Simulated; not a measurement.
# BSiN (triplet): one geometry, many settings at a displaced geometry (v1)

What do other methods and options give for BSiN (triplet) at this geometry, and how long do they take?

Program: an electronic-structure code, Gaussian basis. Level of theory: the settings change from run to run. These are calculated values, not measurements.

31 further runs of the same task are left out: 6 for a known fault of the program, 11 that didn't finish, 14 set aside as unsound or not needed. Runs told in other sessions of the task aren't counted.

## Step 1: What is computed

The geometry is a PBE0/def2-TZVP stationary point (not a proven minimum) with its atoms shifted at random (size 0.040 Å).

3 atoms, charge 0, spin multiplicity 3.

Atoms are counted from 1 here; the program's logs count them from 0.

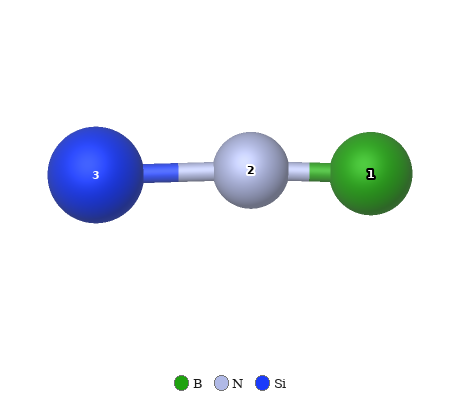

The geometry (boron green, nitrogen light blue, silicon blue); atoms are numbered from 1 in the order of the file.

## Step 2: MP2 on ROHF/6-31G

Input file in.yaml:

```yaml
crystal:
  periodic: [false, false, false]
  atoms:
    - {symbol: B, position_ang: [-0.015433, -0.009008, -1.386127]}
    - {symbol: N, position_ang: [-0.016266, -0.025151, -0.122780]}
    - {symbol: Si, position_ang: [0.031698, 0.034159, 1.508907]}
basis:
  gaussian: {orbitals: 6-31G}
magnetization: {spin_polarized: false, initial_magnetization: 2}
correlation: {method: mp2, electrons: valence}
```

Command:

```console
> dft run in.yaml --threads 1 --pin off --events-out ev --progress --plain --max-ram 2393MiB
```

What it wrote:

```text
Functional definition: HF
  name "HF"
  cite "Fock, Z. Phys. 61, 126 (1930) doi:10.1007/BF01340294"
  parent pbe
  exchange = exact_x
  correlation = 0
398 factors; integrals over basis functions are off by at most 1.1e-4 eV
mean field evaluation 1: about -10007.5258 eV, gradient 3.2e1 eV
mean field evaluation 2: about -10007.6625 eV, gradient 3.3e1 eV
mean field evaluation 4: about -10011.1206 eV, gradient 4.3e0 eV
mean field evaluation 8: about -10011.2679 eV, gradient 4.6e-1 eV
mean field evaluation 16: about -10002.0631 eV, gradient 3.1e1 eV
mean field evaluation 32: about -10011.2684 eV, gradient 1.6e-6 eV
mean field evaluation 64: about -10011.2684 eV, gradient 1.5e-6 eV
mean field evaluation 96: about -10008.0861 eV, gradient 3.4e-1 eV
mean field evaluation 128: about -10011.2690 eV, gradient 3.6e-2 eV
mean field evaluation 160: about -10011.2695 eV, gradient 2.9e-2 eV
mean field evaluation 192: about -10008.0303 eV, gradient 7.4e-1 eV
mean field evaluation 224: about -10011.2695 eV, gradient 1.6e-4 eV
mean field -10011.26952969 eV, -367.9073693339 hartree, gradient 2.8e-6 eV, S^2 2.000000; 10 other end points of the search recorded, 0 dependent functions left out
mean field evaluation 256: about -10011.5448 eV, gradient 7.5e-1 eV
mean field evaluation 288: about -10011.5597 eV, gradient 3.6e-3 eV
mean field evaluation 320: about -10011.5598 eV, gradient 6.7e-5 eV
mean field evaluation 352: about -10011.5604 eV, gradient 3.8e-2 eV
7 core orbitals not correlated: weight in the atoms' cores, before any rotation towards them, 1.000 or more for the frozen orbitals, at most 0.000 for the correlated occupied ones
reference -10011.26952969 eV, -367.9073693339 hartree; 7, 5 occupied and 17, 19 virtual orbitals, 398 factors
second order -4.78722950 eV of doubles, -0.07383976 eV of singles
Total energy: -10016.13059895 eV, -368.0860103342 hartree
```

Run time: 2.6 s. Hardware: 1 thread of Intel Xeon Platinum 8259CL at 2.50GHz, shared host.

## Step 3: CISD/def2-SVP

in.yaml, as its differences from that of step 2:

```diff
@@ -7,4 +7,4 @@
 basis:
-  gaussian: {orbitals: 6-31G}
+  gaussian: {orbitals: def2-SVP}
 magnetization: {spin_polarized: false, initial_magnetization: 2}
-correlation: {method: mp2, electrons: valence}
+correlation: {active_space: {ras: {orbitals: [5, 2, 32], electrons: 12, max_holes: 2, max_particles: 2}, fixed_orbitals: true}}
```

Launched as before.

What it wrote:

```text
Functional definition: HF
  name "HF"
  cite "Fock, Z. Phys. 61, 126 (1930) doi:10.1007/BF01340294"
  parent pbe
  exchange = exact_x
  correlation = 0
452 factors; integrals over basis functions are off by at most 1.2e-3 eV
mean field evaluation 1: about -10004.9980 eV, gradient 3.3e1 eV
mean field evaluation 2: about -10005.0328 eV, gradient 3.3e1 eV
mean field evaluation 4: about -10008.6613 eV, gradient 4.3e0 eV
mean field evaluation 8: about -10008.8057 eV, gradient 4.4e-1 eV
mean field evaluation 16: about -9999.4989 eV, gradient 3.3e1 eV
mean field evaluation 32: about -10008.8055 eV, gradient 1.4e-6 eV
mean field evaluation 64: about -10008.8069 eV, gradient 2.5e-6 eV
mean field evaluation 96: about -10008.8058 eV, gradient 3.7e-3 eV
mean field evaluation 128: about -10008.8062 eV, gradient 3.5e-2 eV
mean field evaluation 160: about -10000.7154 eV, gradient 3.7e1 eV
mean field evaluation 192: about -10006.8989 eV, gradient 2.5e1 eV
mean field -10008.80685346 eV, -367.8168676516 hartree, gradient 2.2e-6 eV, S^2 2.000000; 10 other end points of the search recorded, 0 dependent functions left out
reference -10008.80685346 eV, -367.8168676516 hartree; 14, 12 occupied and 32, 34 virtual orbitals, 452 factors
state -10016.11584944 eV, -368.0854682998 hartree
Total energy: -10016.11584944 eV, -368.0854682998 hartree
```

It took 7 s on 1 thread of Intel Xeon Platinum 8259CL at 2.50GHz, shared host.

From the report: 113,272 determinants.

## Step 4: MP2 on UHF/cc-pVDZ

Input file in.yaml:

```yaml
crystal:
  periodic: [false, false, false]
  atoms:
    - {symbol: B, position_ang: [-0.015433, -0.009008, -1.386127]}
    - {symbol: N, position_ang: [-0.016266, -0.025151, -0.122780]}
    - {symbol: Si, position_ang: [0.031698, 0.034159, 1.508907]}
basis:
  gaussian: {orbitals: cc-pVDZ}
magnetization: {spin_polarized: true, initial_magnetization: 2}
correlation: {method: mp2, electrons: outside_noble_gas}
```

Launched as before.

What it wrote:

```text
Functional definition: HF
  name "HF"
  cite "Fock, Z. Phys. 61, 126 (1930) doi:10.1007/BF01340294"
  parent pbe
  exchange = exact_x
  correlation = 0
454 factors; integrals over basis functions are off by at most 1.2e-3 eV
mean field evaluation 1: about -10009.1790 eV, gradient 2.5e1 eV
mean field evaluation 2: about -10009.2510 eV, gradient 2.5e1 eV
mean field evaluation 4: about -10012.8986 eV, gradient 3.9e0 eV
mean field evaluation 8: about -10013.3995 eV, gradient 4.7e-1 eV
mean field evaluation 16: about -10013.4264 eV, gradient 1.4e-6 eV
mean field evaluation 32: about -10013.4246 eV, gradient 2.1e-5 eV
mean field evaluation 64: about -10010.2879 eV, gradient 2.9e-6 eV
mean field evaluation 96: about -10013.4261 eV, gradient 7.8e-2 eV
mean field evaluation 128: about -10013.3886 eV, gradient 1.3e0 eV
mean field evaluation 160: about -10013.4264 eV, gradient 1.5e-3 eV
mean field evaluation 192: about -10013.3204 eV, gradient 2.8e0 eV
mean field evaluation 224: about -10010.2879 eV, gradient 7.2e-3 eV
mean field evaluation 256: about -10012.7900 eV, gradient 3.9e0 eV
mean field -10013.42639846 eV, -367.9866327991 hartree, gradient 3.9e-6 eV, S^2 2.130878; 15 other end points of the search recorded, 0 dependent functions left out
7 core orbitals not correlated: weight in the atoms' cores, before any rotation towards them, 1.000 or more for the frozen orbitals, at most 0.000 for the correlated occupied ones
reference -10013.42639846 eV, -367.9866327991 hartree; 7, 5 occupied and 32, 34 virtual orbitals, 454 factors
second order -7.09446235 eV of doubles, -0.00000000 eV of singles
Total energy: -10020.52086081 eV, -368.2473494817 hartree
```

Wall time 6 s (1 thread of Intel Xeon Platinum 8259CL at 2.50GHz, shared host).

From the report: ⟨S²⟩ of the determinant 2.131 (pure triplet: 2.00).

## Step 5: BCCD on ROHF/cc-pVDZ

in.yaml, as its differences from that of step 4:

```diff
@@ -8,3 +8,4 @@
   gaussian: {orbitals: cc-pVDZ}
-magnetization: {spin_polarized: true, initial_magnetization: 2}
-correlation: {method: mp2, electrons: outside_noble_gas}
+magnetization: {spin_polarized: false, initial_magnetization: 2}
+correlation: {method: bccd, electrons: outside_noble_gas}
+accuracy: high
```

Launched as before.

What it wrote:

```text
Functional definition: HF
  name "HF"
  cite "Fock, Z. Phys. 61, 126 (1930) doi:10.1007/BF01340294"
  parent pbe
  exchange = exact_x
  correlation = 0
924 factors; integrals over basis functions are off by at most 3.3e-9 eV
mean field evaluation 1: about -10009.2672 eV, gradient 3.3e1 eV
mean field evaluation 2: about -10009.3240 eV, gradient 3.3e1 eV
mean field evaluation 4: about -10012.9123 eV, gradient 4.5e0 eV
mean field evaluation 8: about -10013.0826 eV, gradient 4.8e-1 eV
mean field evaluation 16: about -10013.0841 eV, gradient 1.1e-8 eV
mean field evaluation 32: about -10013.0841 eV, gradient 6.8e-4 eV
mean field evaluation 64: about -10013.0827 eV, gradient 1.9e-8 eV
mean field evaluation 96: about -10006.7535 eV, gradient 3.0e1 eV
mean field evaluation 128: about -10013.0841 eV, gradient 5.5e-3 eV
mean field evaluation 160: about -10007.2784 eV, gradient 2.9e1 eV
mean field evaluation 192: about -10013.0840 eV, gradient 2.4e-2 eV
mean field evaluation 224: about -10012.9317 eV, gradient 4.6e0 eV
mean field evaluation 256: about -10006.7535 eV, gradient 3.0e1 eV
mean field evaluation 288: about -10010.3594 eV, gradient 9.5e-1 eV
mean field evaluation 320: about -10010.3487 eV, gradient 1.5e0 eV
mean field evaluation 352: about -10002.8683 eV, gradient 1.4e1 eV
mean field evaluation 384: about -10009.4227 eV, gradient 1.1e0 eV
mean field evaluation 416: about -10005.1304 eV, gradient 9.9e-4 eV
mean field evaluation 448: about -10010.3687 eV, gradient 6.9e-3 eV
mean field evaluation 480: about -10010.1063 eV, gradient 9.9e-1 eV
mean field evaluation 512: about -10009.5440 eV, gradient 6.9e-3 eV
mean field evaluation 544: about -10009.4340 eV, gradient 1.7e0 eV
mean field evaluation 576: about -10009.4157 eV, gradient 4.5e-4 eV
mean field evaluation 608: about -10010.3434 eV, gradient 2.0e0 eV
mean field evaluation 640: about -10010.3437 eV, gradient 1.6e0 eV
mean field evaluation 672: about -10013.0841 eV, gradient 7.5e-4 eV
mean field evaluation 704: about -10009.4158 eV, gradient 2.0e-1 eV
mean field evaluation 736: about -10009.7568 eV, gradient 3.2e1 eV
mean field evaluation 768: about -10013.0837 eV, gradient 1.6e-1 eV
mean field evaluation 800: about -10009.5408 eV, gradient 6.9e-1 eV
mean field evaluation 832: about -10009.5614 eV, gradient 2.7e0 eV
mean field evaluation 864: about -10008.2345 eV, gradient 4.5e-2 eV
mean field evaluation 896: about -10010.3687 eV, gradient 2.0e-2 eV
mean field evaluation 928: about -10007.8012 eV, gradient 4.9e-2 eV
mean field -10013.08408902 eV, -367.9740531594 hartree, gradient 9.7e-8 eV, S^2 2.000000; 13 other end points of the search recorded, 0 dependent functions left out
mean field evaluation 960: about -10004.3596 eV, gradient 2.1e1 eV
mean field evaluation 992: about -10011.9820 eV, gradient 6.0e0 eV
mean field evaluation 1024: about -10013.4298 eV, gradient 7.3e-2 eV
mean field evaluation 1056: about -10009.0657 eV, gradient 1.2e1 eV
determinant -10013.08408902 eV, -367.9740531594 hartree, with singles and doubles -10021.21985963 eV, -368.2730372148 hartree
determinant -10013.08273703 eV, -367.9740034745 hartree, with singles and doubles -10021.21816238 eV, -368.2729748418 hartree
determinant -10010.36869280 eV, -367.8742641888 hartree, with singles and doubles -10017.98412139 eV, -368.1541260275 hartree
determinant -10010.36706403 eV, -367.8742043326 hartree, with singles and doubles -10017.97943926 eV, -368.1539539625 hartree
determinant -10010.09058637 eV, -367.8640439658 hartree, with singles and doubles -10017.73617266 eV, -368.1450140796 hartree
determinant -10010.08950464 eV, -367.8640042132 hartree, with singles and doubles -10017.73002757 eV, -368.1447882521 hartree
determinant -10013.08408902 eV, -367.9740531594 hartree, with singles and doubles -10021.22111839 eV, -368.2730834732 hartree
determinant -10013.08273703 eV, -367.9740034745 hartree, with singles and doubles -10021.21942541 eV, -368.2730212574 hartree
7 core orbitals not correlated: weight in the atoms' cores, before any rotation towards them, 1.000 or more for the frozen orbitals, at most 0.000 for the correlated occupied ones
reference -10013.08408902 eV, -367.9740531594 hartree; 7, 5 occupied and 32, 34 virtual orbitals, 924 factors
second order -7.42371772 eV of doubles, -0.11039418 eV of singles
cycle   1  -8.11071057 eV  change    2.6e-2 eV  update   2.0e-2
cycle   2  -8.12052482 eV  change   -9.8e-3 eV  update   7.7e-3
cycle   3  -8.12112659 eV  change   -6.0e-4 eV  update   4.0e-3
cycle   4  -8.11648279 eV  change    4.6e-3 eV  update   2.1e-3
cycle   5  -8.11731945 eV  change   -8.4e-4 eV  update   1.1e-3
cycle   6  -8.11731879 eV  change    6.6e-7 eV  update   4.4e-4
cycle   7  -8.11714541 eV  change    1.7e-4 eV  update   2.5e-4
cycle   8  -8.11720252 eV  change   -5.7e-5 eV  update   1.2e-4
cycle   9  -8.11722686 eV  change   -2.4e-5 eV  update   5.0e-5
cycle  10  -8.11721248 eV  change    1.4e-5 eV  update   2.0e-5
cycle  11  -8.11721964 eV  change   -7.2e-6 eV  update   9.3e-6
cycle  12  -8.11721766 eV  change    2.0e-6 eV  update   4.2e-6
cycle  13  -8.11721814 eV  change   -4.8e-7 eV  update   1.9e-6
cycle  14  -8.11721879 eV  change   -6.4e-7 eV  update   9.5e-7
cycle  15  -8.11721895 eV  change   -1.7e-7 eV  update   4.5e-7
cycle  16  -8.11721906 eV  change   -1.1e-7 eV  update   2.0e-7
cycle  17  -8.11721900 eV  change    6.3e-8 eV  update   1.2e-7
cycle  18  -8.11721899 eV  change    5.0e-9 eV  update   7.7e-8
cycle  19  -8.11721894 eV  change    5.3e-8 eV  update   5.0e-8
cycle  20  -8.11721860 eV  change    3.4e-7 eV  update   1.3e-7
cycle  21  -8.11721859 eV  change    1.7e-8 eV  update   5.7e-8
cycle  22  -8.11721855 eV  change    3.9e-8 eV  update   2.6e-8
cycle  23  -8.11721855 eV  change   -4.7e-9 eV  update   1.2e-8
cycle  24  -8.11721855 eV  change    4.0e-9 eV  update   4.9e-9
cycle  25  -8.11721855 eV  change   3.8e-10 eV  update   2.5e-9
cycle  26  -8.11721855 eV  change  -6.3e-10 eV  update   1.2e-9
cycle  27  -8.11721855 eV  change  -5.8e-12 eV  update  6.0e-10
Total energy: -10021.20130757 eV, -368.2723554390 hartree
```

Run time: 20 s. Hardware: 1 thread of Intel Xeon Platinum 8259CL at 2.50GHz, shared host.

From the report: correlation -8.1172 eV; largest double amplitude 0.08.

## Step 6: NEVPT2(2,3)/cc-pVDZ

in.yaml, as its differences from that of step 5:

```diff
@@ -9,3 +9,3 @@
 magnetization: {spin_polarized: false, initial_magnetization: 2}
-correlation: {method: bccd, electrons: outside_noble_gas}
+correlation: {method: sc_nevpt2, electrons: valence, active_space: {window: {electrons: 2, orbitals: 3}}}
 accuracy: high
```

Launched as before.

What it wrote:

```text
Functional definition: HF
  name "HF"
  cite "Fock, Z. Phys. 61, 126 (1930) doi:10.1007/BF01340294"
  parent pbe
  exchange = exact_x
  correlation = 0
924 factors; integrals over basis functions are off by at most 3.3e-9 eV
mean field evaluation 1: about -10009.2672 eV, gradient 3.3e1 eV
mean field evaluation 2: about -10009.3240 eV, gradient 3.3e1 eV
mean field evaluation 4: about -10012.9123 eV, gradient 4.5e0 eV
mean field evaluation 8: about -10013.0826 eV, gradient 4.8e-1 eV
mean field evaluation 16: about -10013.0841 eV, gradient 1.1e-8 eV
mean field evaluation 32: about -10013.0827 eV, gradient 1.3e-7 eV
mean field evaluation 64: about -10010.0906 eV, gradient 1.4e-8 eV
mean field evaluation 96: about -10013.0841 eV, gradient 1.6e-2 eV
mean field evaluation 128: about -10006.2674 eV, gradient 3.0e1 eV
mean field evaluation 160: about -10013.0839 eV, gradient 2.1e-2 eV
mean field evaluation 192: about -10004.0560 eV, gradient 3.8e1 eV
mean field evaluation 224: about -10012.9753 eV, gradient 1.9e0 eV
mean field evaluation 256: about -10010.0906 eV, gradient 9.1e-8 eV
mean field -10013.08408902 eV, -367.9740531594 hartree, gradient 9.7e-8 eV, S^2 2.000000; 10 other end points of the search recorded, 0 dependent functions left out
reference -10013.08408902 eV, -367.9740531594 hartree; 14, 12 occupied and 32, 34 virtual orbitals, 924 factors
state -10013.08408902 eV, -367.9740531594 hartree
state -10013.08408902 eV, -367.9740531594 hartree; corrected -10020.62591818 eV, -368.2512102688 hartree
WARN: 1 active orbitals are nearly empty or full. The corrections depend on them more than the energy does, and are more stable in an active space without them
Total energy: -10020.62591818 eV, -368.2512102688 hartree
```

Run time: 34 s. Hardware: 1 thread of Intel Xeon Platinum 8259CL at 2.50GHz, shared host.

From the report: 4 determinants; active occupations 1.00, 1.00, 0.00. The report marks this result as in doubt.

## Step 7: CCSD/cc-pVDZ

in.yaml, as its differences from that of step 6:

```diff
@@ -9,3 +9,5 @@
 magnetization: {spin_polarized: false, initial_magnetization: 2}
-correlation: {method: sc_nevpt2, electrons: valence, active_space: {window: {electrons: 2, orbitals: 3}}}
+hamiltonian: {xc: {name: PBE}}
+correlation: {method: ccsd, electrons: outside_noble_gas}
 accuracy: high
+scf: {lower_state_search: light}
```

Same command.

What it wrote:

```text
Functional definition: PBE
  name "PBE"
  cite "Perdew, Burke & Ernzerhof, Phys. Rev. Lett. 77, 3865 (1996) doi:10.1103/PhysRevLett.77.3865"
  parent pbe
  parameter kappa = 0.804
  parameter beta = 0.06672455060314922
  exchange = pbe_x(kappa = kappa, mu = beta*pi^2/3)
  correlation = pbe_c(beta = beta)
924 factors; integrals over basis functions are off by at most 3.3e-9 eV
mean field evaluation 1: about -10023.0810 eV, gradient 6.9e1 eV
mean field evaluation 2: about -10023.0764 eV, gradient 6.9e1 eV
mean field evaluation 4: about -10018.1692 eV, gradient 4.6e1 eV
mean field evaluation 8: about -10033.4250 eV, gradient 1.9e-1 eV
mean field evaluation 16: about -10033.4246 eV, gradient 2.0e-7 eV
mean field evaluation 32: about -10033.4229 eV, gradient 2.9e-8 eV
mean field evaluation 64: about -10033.4240 eV, gradient 3.8e-2 eV
mean field evaluation 96: about -10033.4229 eV, gradient 4.3e-6 eV
mean field -10033.42458774 eV, -368.7215527001 hartree, gradient 2.5e-8 eV, S^2 2.000000; 5 other end points of the search recorded, 0 dependent functions left out
mean field evaluation 128: about -10013.2303 eV, gradient 2.0e0 eV
mean field evaluation 160: about -10013.4257 eV, gradient 5.1e-3 eV
mean field evaluation 192: about -10013.4247 eV, gradient 2.9e-4 eV
mean field evaluation 224: about -10013.3888 eV, gradient 9.3e-1 eV
7 core orbitals not correlated: weight in the atoms' cores, before any rotation towards them, 1.000 or more for the frozen orbitals, at most 0.000 for the correlated occupied ones
reference -10012.39620494 eV, -367.9487738856 hartree; 7, 5 occupied and 32, 34 virtual orbitals, 924 factors
second order -8.07528102 eV of doubles, -0.52905439 eV of singles
cycle   1  -8.19178346 eV  change    4.1e-1 eV  update   1.1e-1
cycle   2  -8.53251532 eV  change   -3.4e-1 eV  update   4.9e-2
cycle   3  -8.65805425 eV  change   -1.3e-1 eV  update   1.9e-2
cycle   4  -8.66541766 eV  change   -7.4e-3 eV  update   7.9e-3
cycle   5  -8.66821490 eV  change   -2.8e-3 eV  update   3.6e-3
cycle   6  -8.66981288 eV  change   -1.6e-3 eV  update   1.7e-3
cycle   7  -8.66993375 eV  change   -1.2e-4 eV  update   9.0e-4
cycle   8  -8.67015684 eV  change   -2.2e-4 eV  update   3.6e-4
cycle   9  -8.67031202 eV  change   -1.6e-4 eV  update   1.4e-4
cycle  10  -8.67024999 eV  change    6.2e-5 eV  update   5.8e-5
cycle  11  -8.67029551 eV  change   -4.6e-5 eV  update   2.4e-5
cycle  12  -8.67027936 eV  change    1.6e-5 eV  update   8.4e-6
cycle  13  -8.67028802 eV  change   -8.7e-6 eV  update   4.3e-6
cycle  14  -8.67028815 eV  change   -1.3e-7 eV  update   1.8e-6
cycle  15  -8.67028740 eV  change    7.5e-7 eV  update   8.6e-7
cycle  16  -8.67028709 eV  change    3.1e-7 eV  update   5.4e-7
cycle  17  -8.67028739 eV  change   -3.1e-7 eV  update   2.6e-7
cycle  18  -8.67028726 eV  change    1.3e-7 eV  update   1.5e-7
cycle  19  -8.67028732 eV  change   -6.2e-8 eV  update   7.8e-8
cycle  20  -8.67028735 eV  change   -2.8e-8 eV  update   4.7e-8
cycle  21  -8.67028736 eV  change   -8.7e-9 eV  update   3.2e-8
cycle  22  -8.67028678 eV  change    5.8e-7 eV  update   1.4e-7
cycle  23  -8.67028677 eV  change    2.0e-9 eV  update   5.3e-8
cycle  24  -8.67028669 eV  change    8.7e-8 eV  update   2.3e-8
cycle  25  -8.67028668 eV  change    1.1e-8 eV  update   9.7e-9
cycle  26  -8.67028667 eV  change    4.5e-9 eV  update   4.2e-9
cycle  27  -8.67028667 eV  change    1.4e-9 eV  update   2.1e-9
cycle  28  -8.67028667 eV  change   3.8e-10 eV  update   1.2e-9
Total energy: -10021.06649161 eV, -368.2674010438 hartree
```

It took 37 s on 1 thread of Intel Xeon Platinum 8259CL at 2.50GHz, shared host.

From the report: correlation -8.6703 eV; T1 0.033; largest double amplitude 0.08. The orbitals are Kohn-Sham ones, so correlation energy and T1 don't compare with those on Hartree-Fock orbitals.

## Step 8: All runs side by side

Where basis and cores are those of an earlier UCCSDT(Q)/cc-pVDZ run (-10021.6428 eV), and the records show the same count of frozen orbitals and kind of state, the miss against it is given; a blank cell means that this couldn't be shown. † marks a result that the program doubts.

```csv
level,correlated,functions,energy (eV),from UCCSDT(Q) (meV),time
MP2 on ROHF/6-31G,valence,31,-10016.1306,,2.6 s
CISD/def2-SVP,outside noble gas,46,-10016.1158,,7 s
MP2 on UHF/cc-pVDZ,outside noble gas,46,-10020.5209,1121.9,6 s
BCCD on ROHF/cc-pVDZ,outside noble gas,46,-10021.2013,441.5,20 s
"NEVPT2(2,3)/cc-pVDZ †",valence,46,-10020.6259,,34 s
CCSD/cc-pVDZ (on PBE orbitals),outside noble gas,46,-10021.0665,576.3,37 s
```

## Step 9: Summary of results

| quantity | value |
| --- | --- |
| runs | 6 |
| quickest | MP2 on ROHF/6-31G, 2.6 s |
| slowest | CCSD/cc-pVDZ (on PBE orbitals), 37 s |

Total energies in different bases, with other cores or another treatment of relativity can't be set against each other. CCSD/cc-pVDZ (on PBE orbitals) took 14 times as long as MP2 on ROHF/6-31G; the jobs differ in more than the method. Among the correlated runs with a miss given, it spans +441 to +1122 meV. Cores frozen from Kohn-Sham orbitals shift the total energy.
